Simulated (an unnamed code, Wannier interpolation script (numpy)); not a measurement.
# Strain and the Hall conductivities of SrCd

Aim: follow the Hall conductivities of SrCd as the cell is strained.

Program: the unnamed code. Level of theory: PBE, plane waves, spinors with spin–orbit coupling; Wannier interpolation. Results are calculated unless marked as measured.

## Step 1: Starting point

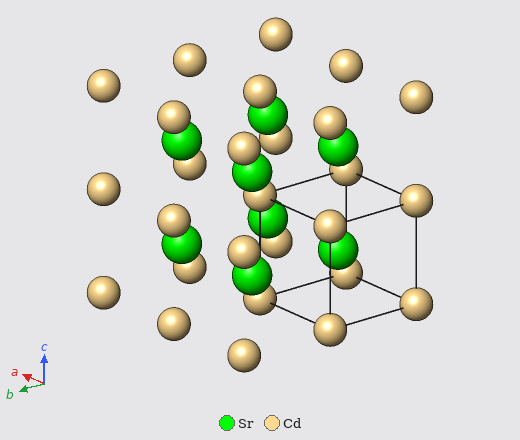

Start, viewed from a free direction; strontium green, cadmium orange. 2×2×2 cells are drawn. Some periodic images of atoms are drawn too.

The cell is taken from the Crystallography Open Database. 

## Step 2: SCF on spinors, the unnamed code

Without spin–orbit coupling the spin Hall conductivity of a non-magnetic crystal vanishes, so the run uses two-component states. It also sets the energy scale for the windows of the Wannier step. A path through the zone is solved too, as a test for the model.

File input.yaml:

```yaml
crystal:
  lattice:
    - [4.003, 0.0, 0.0]
    - [0.0, 4.003, 0.0]
    - [0.0, 0.0, 4.003]
  atoms:
    - { symbol: Sr, position: [0.5, 0.5, 0.5] }
    - { symbol: Cd, position: [0.0, 0.0, 0.0] }
kpoints:
  mp_grid: { grid: [5, 5, 5] }
  band_path:
    path:
      - [0.0, 0.0, 0.0]
      - [0.0, 0.5, 0.0]
      - [0.5, 0.5, 0.0]
      - [0.0, 0.0, 0.0]
      - [0.5, 0.5, 0.5]
      - [0.0, 0.5, 0.0]
    npoints: 15
scf:
  occupations: { method: fermi_dirac, width: 0.05 }
  n_extra_bands: 24
  max_iter: 120
hamiltonian:
  xc: pbe
magnetization:
  noncollinear: true
  spin_orbit: true
output:
  write_bands: true
  eigenvalues: true
checkpoint:
  write: ck
```

Run with:

```sh
> dft run input.yaml --threads 2 --pin off --max-ram 5120MiB --backend cpu --events-out ev --progress --plain --runs-dir out
```

Numbers of over 12 decimals in the logs are rounded to 6 here.

Output:

```text
scf.n_extra_bands = 24 over 30 filled bands (N_el = 30.0): the run solves 54 bands
Engine: dft, aarch64-unknown-linux-gnu
Pseudopotentials: kind: paw_fr
Pseudopotential: Sr, paw_fr, valence charge 10, recommended cutoff 420 eV (normal), Sr.paw#standard-fr
Pseudopotential: Cd, paw_fr, valence charge 20, recommended cutoff 420 eV (normal), Cd.paw#standard-fr
Functional definition: PBE
[...]
k-point 0: bands = [... 26 lower, 3.4338, 3.4338, 10.5870, 10.5870, 10.5870, 10.5870, 12.9323, 12.9323, ... 20 higher]
  k-point 1: bands = [... 26 lower, 3.8942, 3.8942, 9.6732, 9.6732, 10.7071, 10.7071, 12.2452, 12.2452, ... 20 higher]
  k-point 2: bands = [... 26 lower, 5.1361, 5.1361, 7.4803, 7.4803, 10.9348, 10.9348, 11.5246, 11.5246, ... 20 higher]
  k-point 9: bands = [... 26 lower, 7.0077, 7.0077, 8.6545, 8.6545, 8.7775, 8.7775, 10.2887, 10.2887, ... 20 higher]
[key lines of the parts left out:]
SCF converged after 7 iterations
Magnetization: |M| = 0.0000 μB,  M = (+0.0000, +0.0000, +0.0000) μB
Free energy (F): -11802.679244 eV
Fermi energy:    9.152598 eV
```

Run time: 20 s. Hardware: 2 threads of Arm Neoverse V2, shared host; peak memory 0.52 GiB.

This step gave:

| Property | Result |
| --- | --- |
| Fermi energy | 9.153 eV |

The run, held to time reversal, converged; its Fermi energy lies at 9.15 eV on this program's zero.

## Step 3: Overlaps and projections

Hall sums need up to millions of k-points, far too many to solve directly. Wannier functions carry the Hamiltonian from a coarse mesh to any point. States in the frozen window are kept exactly on the mesh, and the wide outer window gives the s and p orbitals states to project on.

Trial orbitals: Sr 5s, Sr 5p, Sr 4d, Cd 5s, Cd 5p and Cd 4d (36 spinor functions). The windows are counted from the Fermi energy of the run before: outer to 24.6 eV above it, frozen to 3.0 eV.

input.yaml, the sections that differ from step 2:

```yaml
kpoints:
  mp_grid: { grid: [5, 5, 5] }
checkpoint:
  read: ck
output:
  wannier:
    kmesh: [4, 4, 4]
    projections:
      - { species: Sr, l: s, shell: 5 }
      - { species: Sr, l: p, shell: 5 }
      - { species: Sr, l: d, shell: 4 }
      - { species: Cd, l: s, shell: 5 }
      - { species: Cd, l: p, shell: 5 }
      - { species: Cd, l: d, shell: 4 }
    seedname: w
    disentanglement: { window: [0.1, 33.8], frozen_window: [0.1, 12.15] }
# crystal, scf, hamiltonian, magnetization: as in step 2
```

Output:

```text
Sr: the file doesn't list 4d, so it is added from the neutral free atom; the dataset's partial waves leave at most 4.5e-5 of an orbital's norm unspanned inside its sphere
Sr: the file doesn't list 5p, so it is added from the neutral free atom; the dataset's partial waves leave at most 1.3e-4 of an orbital's norm unspanned inside its sphere
[...]
k-point 0: bands = [... 26 lower, 3.4338, 3.4338, 10.5869, 10.5869, 10.5869, 10.5869, 12.9324, 12.9324, ... 20 higher]
  k-point 1: bands = [... 26 lower, 3.8943, 3.8943, 9.6732, 9.6732, 10.7070, 10.7070, 12.2452, 12.2452, ... 20 higher]
  k-point 2: bands = [... 26 lower, 5.1361, 5.1361, 7.4803, 7.4803, 10.9348, 10.9348, 11.5245, 11.5245, ... 20 higher]
  k-point 9: bands = [... 26 lower, 7.0077, 7.0077, 8.6545, 8.6545, 8.7775, 8.7775, 10.2887, 10.2887, ... 20 higher]
[key lines of the parts left out:]
SCF converged after 3 iterations
Magnetization: |M| = 0.0000 μB,  M = (+0.0000, +0.0000, +0.0000) μB
Free energy (F): -11802.679244 eV
Fermi energy:    9.152599 eV
```

Run time: 42 s. Hardware: 2 threads; peak memory 0.81 GiB; 81 s of CPU time.

The run warns that some states missed the solver's threshold; the test on the path below shows whether that reached the model.

The run wrote the overlaps, projections and energies for the next step.

## Step 4: Interpolation on dense meshes

The spin Berry curvature peaks sharply where spin–orbit coupling splits states near the Fermi energy, so the sum is repeated on finer meshes, and a temperature smooths the occupation step.

A script picks the subspace from the projections, lowers the spread by a short descent, and takes spin and orbital operators from the orthonormalised projections. Pairs of states closer than 0.02 eV are damped in the spin and orbital sums (the key broadening serves the optics alone). Meshes are rounded to multiples of the Wannier mesh, and the results are averaged over the point group, which imposes its zeros and equalities. The tops of the windows are set anew from the energies on the Wannier mesh. The key l_leaves_out drops the listed p shells from the orbital operator. 

File berry.in:

```
seed = w
model = projections
fermi_energy = 9.15260
temperature = 100
threads = 2
electrons = 14
meshes = 20 20 20  40 40 40  64 64 64
reduce_mesh = true
outer_window = 0.1 33.67
frozen_window = 0.1 12.15
subspace_iterations = 15
spread_steps = 150
start = atomic
l_leaves_out = 2 5  # p shells of the metals
broadening = 0.05
bands_file = bands.tsv
path = 0 0 0  0 0.5 0  0.5 0.5 0  0 0 0  0.5 0.5 0.5  0 0.5 0
check_window = 1.5
```

Run with:

```sh
> python berry.py berry.in
```

Output:

```text
Wannier interpolation of Berry-phase quantities

 bands 86, functions 36, k-points 64 (4 4 4), neighbours 6
 states in the outer window: 64 to 66; frozen: 16 to 20
 subspace: Omega_I = 42.5458 A^2 after 15 iterations; least singular value of the projections 9.02e-02; spread descent 40 steps; share on the trial orbitals 0.9913
 total spread 69.4285 A^2
   n      centre (A)                     spread (A^2)
   1    2.0015    2.0015    2.0015     2.6429
   2    2.0015    2.0015    2.0015     2.6429
   3    2.0015    2.0015    2.0015     3.3760
   4    2.0015    2.0015    2.0015     3.3760
   5    2.0015    2.0015    2.0015     3.3764
   6    2.0015    2.0015    2.0015     3.3764
[...]
sums are averaged over 96 operations of the point group (48 with time reversal)
 Fermi level of the model for 14 electrons at 100 K: 9.2212 eV (+69 meV from the typed one)

 bands on the path within 1.5 eV of the Fermi level: miss against the run's own, r.m.s. 23.8 meV, largest 60 meV (548 levels)
 model ready after 8 s

 anomalous Hall conductivity at the Fermi level (S/cm)
   mesh            T = 0: yz          zx          xy    |  T: yz          zx          xy       seconds   points summed
   20   20   20          0.0         0.0         0.0  |         0.0         0.0         0.0      10.0      8000
   40   40   40          0.0         0.0         0.0  |         0.0         0.0         0.0       4.6      3584
   64   64   64          0.0         0.0         0.0  |         0.0         0.0         0.0      14.2     10560
 mesh 20 20 20: spin Hall z:xy x:yz y:zx      58.2      58.2      58.2; orbital    1673.5    1673.5    1673.5; Nernst   0.000   0.000   0.000
 mesh 40 40 40: spin Hall z:xy x:yz y:zx      76.6      76.6      76.6; orbital    1699.7    1699.7    1699.7; Nernst   0.000   0.000   0.000
 mesh 64 64 64: spin Hall z:xy x:yz y:zx      66.5      66.5      66.5; orbital    1685.2    1685.2    1685.2; Nernst   0.000   0.000   0.000
 largest part removed by the averaging on the shifted mesh 20 20 20 (noise of model and mesh): ahc 0, shc 20, ohc 34

 at the Fermi level, T = 100 K: states below 13.996, density of states 1.447 /eV a cell
[...]
plasma energies xx yy zz (eV):    4.787    4.787    4.787
[...]
spin Hall conductivity ((hbar/e) S/cm); rows current, columns field
   x         0.0        0.0        0.0
             0.0        0.0       66.5
             0.0      -66.5        0.0
   y         0.0        0.0      -66.5
             0.0        0.0        0.0
            66.5        0.0        0.0
   z         0.0       66.5        0.0
           -66.5        0.0        0.0
             0.0        0.0        0.0
 orbital (atom-centred) Hall conductivity ((hbar/e) S/cm); rows current, columns field
   x         0.0        0.0        0.0
             0.0        0.0     1685.2
             0.0    -1685.2        0.0
   y         0.0        0.0    -1685.2
             0.0        0.0        0.0
          1685.2        0.0        0.0
   z         0.0     1685.2        0.0
         -1685.2        0.0        0.0
             0.0        0.0        0.0
[...]
done after 37 s
```

It took 37 s on 2 threads; peak memory 0.32 GiB.

Counting electrons on the dense mesh moves the Fermi energy by +69 meV from the typed one; the mesh and smearing of the self-consistent run and the miss of the model all enter. All sums of the script use the moved value.

The model follows the run's bands within 1.5 eV of the Fermi energy to 24 meV r.m.s. and 60 meV at worst, inside the 50 and 400 meV that were set as limits.

On the meshes from coarse to fine the spin Hall component z:xy at 100 K reads 58, 77 and 66 (hbar/e) S/cm. The last step changes it by about 15 %, so the sum is not converged.

T = 100 K, mesh [64, 64, 64]. Spin Hall conductivity, z:xy = x:yz = y:zx against shift of the Fermi energy, zero at the neutral filling:

```tsv
shift of the Fermi energy (eV)	spin Hall conductivity, z:xy = x:yz = y:zx ((hbar/e) S/cm)
-1.4	11.3
-1.2	14.2
-1.0	20.7
-0.8	53
-0.6	-13.5
-0.4	-6.2
-0.2	6.1
0.0	66.5
0.2	153
0.4	154
0.6	165
0.8	176
1.0	64.9
1.2	-71.9
1.4	-28.1
```

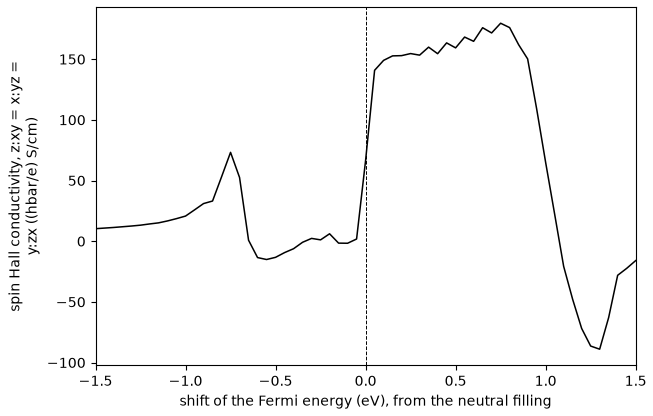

Spin Hall conductivity, z:xy = x:yz = y:zx against shift of the Fermi energy.

## Step 5: Self-consistent run, the unnamed code

The cell is changed (volume strain -0.030, counted from the unstrained cell), and the chain is run anew.

The cell differs from the one that the last finished run ended in (a 4.003 → 3.963 Å, b 4.003 → 3.963 Å, c 4.003 → 3.963 Å).

input.yaml, the sections that differ from step 3:

```yaml
crystal:
  lattice:
    - [3.96256289, 0.0, 0.0]
    - [0.0, 3.96256289, 0.0]
    - [0.0, 0.0, 3.96256289]
  atoms:
    - { symbol: Sr, position: [0.5, 0.5, 0.5] }
    - { symbol: Cd, position: [0.0, 0.0, 0.0] }
kpoints:
  mp_grid: { grid: [5, 5, 5] }
  band_path:
    path:
      - [0.0, 0.0, 0.0]
      - [0.0, 0.5, 0.0]
      - [0.5, 0.5, 0.0]
      - [0.0, 0.0, 0.0]
      - [0.5, 0.5, 0.5]
      - [0.0, 0.5, 0.0]
    npoints: 15
output:
  write_bands: true
  eigenvalues: true
checkpoint:
  write: ck
# scf, hamiltonian, magnetization: as in step 3
```

Run with:

```sh
> dft run input.yaml --threads 2 --pin off --max-ram 5120MiB --backend cpu --events-out ev --progress --plain --runs-dir out
```

Output:

```text
[...]
Crystal: 2 atoms, lattice volume = 62.220 Å³
Basis set: ecut = 420 eV, 1213 PW (Γ)
Bands: 54, of which v1, the nominal top of the filled ones, is band 30 counted from 1 (29 counted from 0)
Symmetry: 48 space group operations + 48 with time reversal
[...]
k-points: 10 of 125
Projection manifold: j_resolved (fully-relativistic pseudo-atomic orbitals)
[...]
k-point 0: bands = [... 26 lower, 3.6959, 3.6959, 10.9410, 10.9410, 10.9410, 10.9410, 13.3870, 13.3870, ... 20 higher]
  k-point 1: bands = [... 26 lower, 4.1722, 4.1722, 10.0455, 10.0455, 11.0596, 11.0596, 12.6585, 12.6585, ... 20 higher]
  k-point 2: bands = [... 26 lower, 5.4562, 5.4562, 7.8206, 7.8206, 11.2841, 11.2841, 11.9048, 11.9048, ... 20 higher]
  k-point 9: bands = [... 26 lower, 7.3389, 7.3389, 8.9621, 8.9621, 9.0884, 9.0884, 10.7083, 10.7083, ... 20 higher]
[key lines of the parts left out:]
SCF converged after 7 iterations
Magnetization: |M| = 0.0000 μB,  M = (+0.0000, +0.0000, +0.0000) μB
Free energy (F): -11802.661330 eV
Fermi energy:    9.503329 eV
```

Run time: 20 s. Hardware: 2 threads; peak memory 0.51 GiB; 40 s of CPU time.

Numbers from this step:

```yaml
fermi_energy: 9.503 eV
```

The run, held to time reversal, converged; its Fermi energy lies at 9.50 eV on this program's zero.

## Step 6: Overlaps and projections

The Wannier step is made anew for this run.

Trial orbitals: Sr 5s, Sr 5p, Sr 4d, Cd 5s, Cd 5p and Cd 4d (36 spinor functions). The windows are counted from the Fermi energy of the run before: outer to 25.1 eV above it, frozen to 3.0 eV.

input.yaml, the sections that differ from step 5:

```yaml
kpoints:
  mp_grid: { grid: [5, 5, 5] }
checkpoint:
  read: ck
output:
  wannier:
    kmesh: [4, 4, 4]
    projections:
      - { species: Sr, l: s, shell: 5 }
      - { species: Sr, l: p, shell: 5 }
      - { species: Sr, l: d, shell: 4 }
      - { species: Cd, l: s, shell: 5 }
      - { species: Cd, l: p, shell: 5 }
      - { species: Cd, l: d, shell: 4 }
    seedname: w
    disentanglement: { window: [0.42, 34.65], frozen_window: [0.42, 12.5] }
# crystal, scf, hamiltonian, magnetization: as in step 5
```

Output:

```text
[...]
Crystal: 2 atoms, lattice volume = 62.220 Å³
Basis set: ecut = 420 eV, 1213 PW (Γ)
Bands: 54, of which v1, the nominal top of the filled ones, is band 30 counted from 1 (29 counted from 0)
Symmetry: 48 space group operations + 48 with time reversal
[...]
k-points: 10 of 125
Projection manifold: j_resolved (fully-relativistic pseudo-atomic orbitals)
[...]
k-point 0: bands = [... 26 lower, 3.6960, 3.6960, 10.9410, 10.9410, 10.9410, 10.9410, 13.3870, 13.3870, ... 20 higher]
  k-point 1: bands = [... 26 lower, 4.1722, 4.1722, 10.0455, 10.0455, 11.0595, 11.0595, 12.6584, 12.6584, ... 20 higher]
  k-point 2: bands = [... 26 lower, 5.4562, 5.4562, 7.8206, 7.8206, 11.2840, 11.2840, 11.9047, 11.9047, ... 20 higher]
  k-point 9: bands = [... 26 lower, 7.3389, 7.3389, 8.9621, 8.9621, 9.0884, 9.0884, 10.7084, 10.7084, ... 20 higher]
[key lines of the parts left out:]
SCF converged after 3 iterations
Magnetization: |M| = 0.0000 μB,  M = (+0.0000, +0.0000, +0.0000) μB
Free energy (F): -11802.661330 eV
Fermi energy:    9.503331 eV
```

The job ended after 41 s (2 threads; peak memory 0.8 GiB).

The run warns that some states missed the solver's threshold; the test on the path below shows whether that reached the model.

The run wrote the overlaps, projections and energies for the next step.

## Step 7: Berry-phase sums

The script again builds its own model from the overlaps and sums it.

File berry.in:

```
seed = w
model = projections
fermi_energy = 9.50333
temperature = 100
threads = 2
electrons = 14
meshes = 20 20 20  44 44 44  64 64 64
reduce_mesh = true
outer_window = 0.42 34.42
frozen_window = 0.42 12.50
subspace_iterations = 15
spread_steps = 150
start = atomic
broadening = 0.1
bands_file = bands.tsv
path = 0 0 0  0 0.5 0  0.5 0.5 0  0 0 0  0.5 0.5 0.5  0 0.5 0
check_window = 1.5
```

Run with:

```sh
> python berry.py berry.in
```

Output:

```text
Wannier interpolation of Berry-phase quantities

 bands 86, functions 36, k-points 64 (4 4 4), neighbours 6
 states in the outer window: 64 to 66; frozen: 16 to 20
 subspace: Omega_I = 42.1628 A^2 after 15 iterations; least singular value of the projections 8.51e-02; spread descent 40 steps; share on the trial orbitals 0.9910
 total spread 68.6288 A^2
   n      centre (A)                     spread (A^2)
   1    1.9813    1.9813    1.9813     2.6089
   2    1.9813    1.9813    1.9813     2.6089
   3    1.9813    1.9813    1.9813     3.3311
   4    1.9813    1.9813    1.9813     3.3311
   5    1.9813    1.9813    1.9813     3.3315
   6    1.9813    1.9813    1.9813     3.3315
[...]
sums are averaged over 96 operations of the point group (48 with time reversal)
 Fermi level of the model for 14 electrons at 100 K: 9.5803 eV (+77 meV from the typed one)

 bands on the path within 1.5 eV of the Fermi level: miss against the run's own, r.m.s. 23.3 meV, largest 57 meV (540 levels)
 model ready after 10 s

 anomalous Hall conductivity at the Fermi level (S/cm)
   mesh            T = 0: yz          zx          xy    |  T: yz          zx          xy       seconds   points summed
   20   20   20          0.0         0.0         0.0  |         0.0         0.0         0.0      15.4      8000
   44   44   44          0.0         0.0         0.0  |         0.0         0.0         0.0       5.5      3584
   64   64   64          0.0         0.0         0.0  |         0.0         0.0         0.0      14.5     10560
 mesh 20 20 20: spin Hall z:xy x:yz y:zx      36.9      36.9      36.9; orbital    1728.5    1728.5    1728.5; Nernst   0.000   0.000   0.000
 mesh 44 44 44: spin Hall z:xy x:yz y:zx      38.7      38.7      38.7; orbital    1753.8    1753.8    1753.8; Nernst   0.000   0.000   0.000
 mesh 64 64 64: spin Hall z:xy x:yz y:zx      39.8      39.8      39.8; orbital    1741.9    1741.9    1741.9; Nernst   0.000   0.000   0.000
 largest part removed by the averaging on the shifted mesh 20 20 20 (noise of model and mesh): ahc 0, shc 35, ohc 21

 at the Fermi level, T = 100 K: states below 13.999, density of states 1.340 /eV a cell
[...]
plasma energies xx yy zz (eV):    4.896    4.896    4.896
[...]
spin Hall conductivity ((hbar/e) S/cm); rows current, columns field
   x         0.0        0.0        0.0
             0.0        0.0       39.8
             0.0      -39.8        0.0
   y         0.0        0.0      -39.8
             0.0        0.0        0.0
            39.8        0.0        0.0
   z         0.0       39.8        0.0
           -39.8        0.0        0.0
             0.0        0.0        0.0
 orbital (atom-centred) Hall conductivity ((hbar/e) S/cm); rows current, columns field
   x         0.0        0.0        0.0
             0.0        0.0     1741.9
             0.0    -1741.9        0.0
   y         0.0        0.0    -1741.9
             0.0        0.0        0.0
          1741.9        0.0        0.0
   z         0.0     1741.9        0.0
         -1741.9        0.0        0.0
             0.0        0.0        0.0
[...]
done after 46 s
```

Wall time 46 s (2 threads); peak memory 0.34 GiB.

Counting electrons on the dense mesh moves the Fermi energy by +77 meV from the typed one; the mesh and smearing of the self-consistent run and the miss of the model all enter. All sums of the script use the moved value.

The model follows the run's bands within 1.5 eV of the Fermi energy to 23 meV r.m.s. and 57 meV at worst, inside the 50 and 400 meV that were set as limits.

On the meshes from coarse to fine the spin Hall component z:xy at 100 K reads 37, 39 and 40 (hbar/e) S/cm. The last step changes it by about 3 %, in the same direction as the step before and not much less, so it is still drifting.

(Continued in part 2 of 2.)

[Logs and program files are shortened in this print: banners, set-up blocks, solver, clock and traceback lines can be left out without a mark of their own.]

[Logs are printed without paths, hosts, clocks, repeated set-up lines and the standing remarks that a program may print on its own settings, such as how far it seeks lower states.]

[Hosts, paths, dates, database ids (printed as entryN), source tags and the programs' standing remarks are cut or masked in the printed files.]

[Where a cell is said to come from a database of computed structures, the database is the Materials Project.]

[Lattice constants of own cells that a recipe calls measured were typed without a cited source.]
